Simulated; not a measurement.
# Neighbours in NbAgO₃, shell by shell

NbAgO₃ in the tetragonal space group P4/mbm, a = 5.501 Å and c = 3.952 Å. Cell and atoms were relaxed with PBEsol.

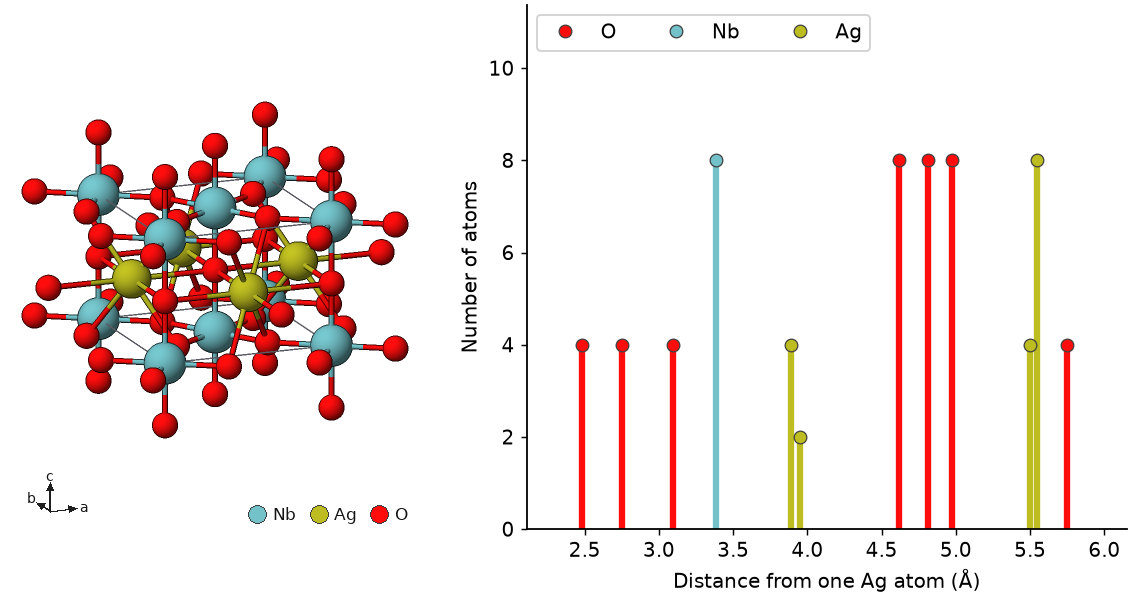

Counting outward from one Ag, the atoms come in shells: 4 O at 2.49 Å, 4 O at 2.75 Å, 4 O at 3.10 Å and 8 Nb at 3.39 Å. A pair distribution function has its peaks at these distances, each broadened by the atoms' motion. The nearest other Ag atoms lie 3.89 Å away, 1.56 times as far as the first shell.

| distance (Å) | element | atoms |
| --- | --- | --- |
| 2.485 | O | 4 |
| 2.750 | O | 4 |
| 3.095 | O | 4 |
| 3.387 | Nb | 8 |
| 3.889 | Ag | 4 |
| 3.952 | Ag | 2 |
| 4.616 | O | 8 |
| 4.815 | O | 8 |
| 4.971 | O | 8 |
| 5.501 | Ag | 4 |
| 5.545 | Ag | 8 |
| 5.747 | O | 4 |

The run (cell relaxation, PBEsol, NbAgO3, 10 atoms, k-mesh 8×6×6, cutoff 420 eV) took 45 s on 4 threads of Arm Neoverse V2, shared host.
